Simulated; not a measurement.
# Phonon dispersion of TaC

TaC in the cubic space group Fm3̄m; a = 4.414 Å. Frequencies computed with LDA by density-functional perturbation theory on 4 × 4 × 4 wavevectors (a plane-wave cutoff of 420 eV and 16 × 16 × 16 k-points), at the computed lattice constants. The density of states is smoothed a little.

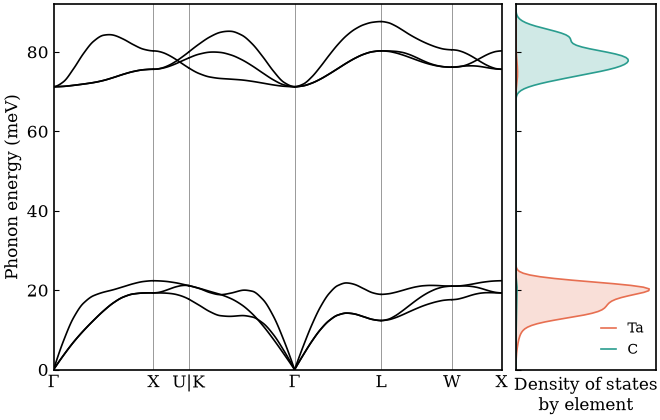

**What is the highest frequency on the path, in meV and in THz?** 87.6 meV, which is 21.19 THz.

**Which of the acoustic branches coincide along a line from Γ?** Along Γ–X, for example, the two lowest branches coincide: they are the transverse acoustic pair, which reaches 19.3 meV at X.

**How many atoms does the primitive cell hold, judging by the number of branches?** Two: there are 6 branches, three for each atom.

**What is the widest gap in the spectrum on these lines?** It runs from 22.4 to 71.2 meV, with three branches below it.

Ta has most of the kinetic energy under the gap (nearly 100 %), C over it (nearly 100 %).

Run time: 4.2 min on 4 threads of Intel Xeon Platinum 8259CL at 2.50GHz (Skylake/Cascade Lake), shared host (DFPT phonons, LDA, TaC, 2 atoms, k-mesh 16×16×16, cutoff 420 eV, q-mesh 4×4×4).
